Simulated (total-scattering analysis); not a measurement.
# Who sits next to whom in disordered Zn₅₀S₂₅Se₂₅?

Disordered Zn₅₀S₂₅Se₂₅ at 1200 K, in a periodic box of 600 atoms; classical molecular dynamics, Stillinger-Weber II-VI potential (Zhou et al., Phys. Rev. B 88, 085309 (2013)). The density is 4.41 g/cm³. All curves are averages over 8.0 ps. How it was made: 600 atoms placed at random at 4.56 g/cm³, melted at 2600 K for 8 ps, cooled at 50 K/ps.

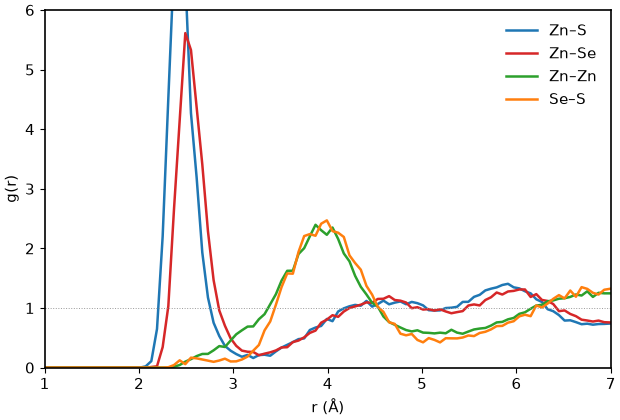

The first peak of Zn–S runs out of the frame, up to g = 6.9. The Zn–S curve has its first peak at 2.41 Å and its first minimum at 3.20 Å. Counting up to there gives 2.09 S atoms around each Zn. The count from the other side follows from the composition: 2.09 × 0.500/0.250 = 4.18 Zn around each S. g(r) doesn't fall to zero there (it stays at 0.18), so the count depends somewhat on where the shell is taken to end. At larger r the curves settle towards 1, since the order is only local. Se–Se and S–S are left out. Zn–Zn and Se–S pairs mostly aren't bonded: their first peaks are distances between second neighbours. Where g is still large at the end of a shell, the count depends much on where that end is set.

```
pair a–b  first peak (Å)  end of the first shell (Å)  g there  b around a  a around b
    Zn–S            2.41                        3.20     0.18        2.09        4.18
   Zn–Se            2.51                        3.32     0.24        1.93        3.85
   Zn–Zn            3.89                        5.10     0.58       12.26       12.26
    Se–S            3.96                        5.08     0.46        5.89        5.89
```

Values given without a source come from calculations.

Run time: 2.1 min on 1 thread of Arm Neoverse V1, shared host (LAMMPS, dynamics of 91800 steps in all, Zn2SeS, 600 atoms).
